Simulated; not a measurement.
# The band structure of LaBi

LaBi (space group Fm3̄m, No. 225); a = 6.565 Å. The plot shows bands calculated with the LDA+U functional (a plane-wave cutoff of 420 eV and 10 × 10 × 10 k-points). Dots are the computed points. Zero is the Fermi level.

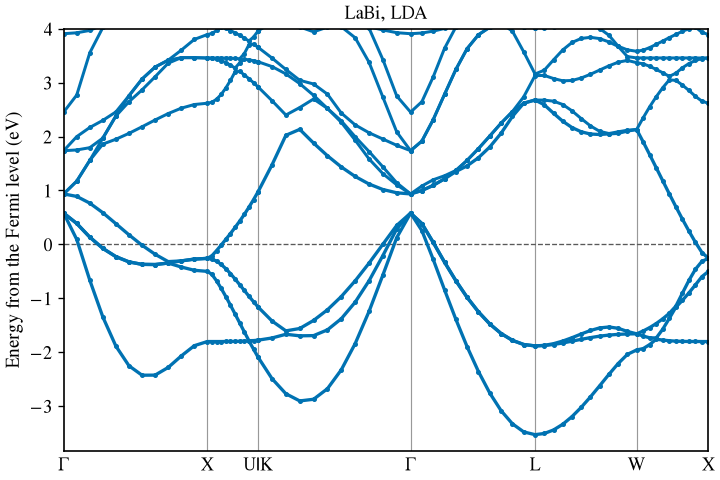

There is no gap: four bands pass through the Fermi level on the path. The lowest of them runs from −3.53 eV at L to 0.58 eV at Γ. Another, higher up, runs from −1.89 eV at L to 0.58 eV at Γ. Spin–orbit coupling is left out; with Bi in the crystal it would split and shift some of these bands, gaps included.

The run (SCF, bands and DOS, LDA+U, LaBi, 2 atoms, k-mesh 10×10×10, cutoff 420 eV, dense mesh 14×14×14) took 2 s on 8 threads of Arm Neoverse V2, shared host.
